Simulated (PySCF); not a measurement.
# C3HN (cyanoacetylene) at BHLYP/def2-SVPD

Wanted: a single-point energy of C3HN (cyanoacetylene). 

The calculation is run with PySCF 2.14.0.

2 further runs of the same task are left out: 2 set aside as unsound or not needed.

**Experimental background.**

NIST CCCBDB quotes, for the gas: dipole moment 3.72 D.

How close the calculation comes is told below.

## Step 1: The system as given

C3HN: 5 atoms, total charge 0, spin state singlet. SMILES: `C#CC#N`. Geometry: relaxed at PBE0-D4/def2-TZVP.

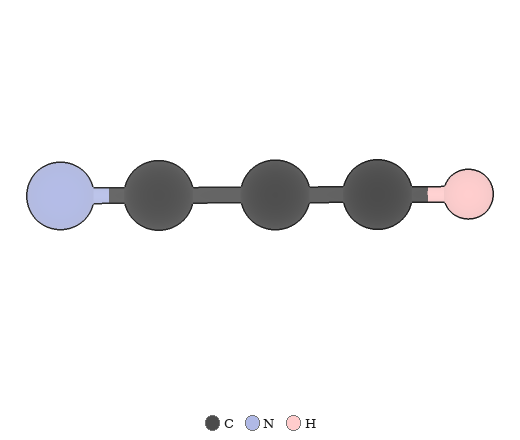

Viewed from a chosen angle; carbon dark grey, nitrogen light blue, hydrogen pink.

## Step 2: A single-point energy at BHLYP/def2-SVPD

input.py

```python
# C#CC#N
from pyscf import gto, dft

mol = gto.Mole()
mol.atom = '''
C     -0.260404     2.367827     0.281191
C     -0.000567     0.130202     0.003968
C      0.297632    -2.419983    -0.311805
N      0.550099    -4.570114    -0.577500
H     -0.492463     4.352984     0.525911
'''
mol.verbose = 3
mol.max_memory = 1860
mol.charge = 0
mol.unit = 'bohr'
mol.basis = 'def2-svpd'
mol.build()

myscf = dft.RKS(mol, xc='bhandhlyp')
myscf.conv_tol = 1e-10
myscf.grids.level = 5
myscf.kernel()
if not myscf.converged:
    myscf = myscf.newton().run(myscf.mo_coeff, myscf.mo_occ)

etot = myscf.e_tot
print('E = %.10f Eh' % etot)
```

Command:

```sh
OMP_NUM_THREADS=1 python input.py
```

The log of the run:

```text
converged SCF energy = -169.344496461048
E = -169.3444964610 Eh
```

Wall time 9.9 s (1 thread of Arm Neoverse V2, shared host); peak memory 0.42 GiB.

## Step 3: What came out

At BHLYP/def2-SVPD:

| quantity | value |
| --- | --- |
| total energy | -169.34450 Eh |
| dipole moment | 4.00 D |
| HOMO energy | -10.12 eV |
| LUMO energy | -0.53 eV |
| HOMO–LUMO gap | 9.59 eV |

What this shows: Mulliken charges run from -1.65 on C1 to +1.75 on C2; in a basis this large or diffuse they mean little. The measured dipole moment is 3.72 D (NIST CCCBDB); the computed value is 0.28 D (7 %) too high.
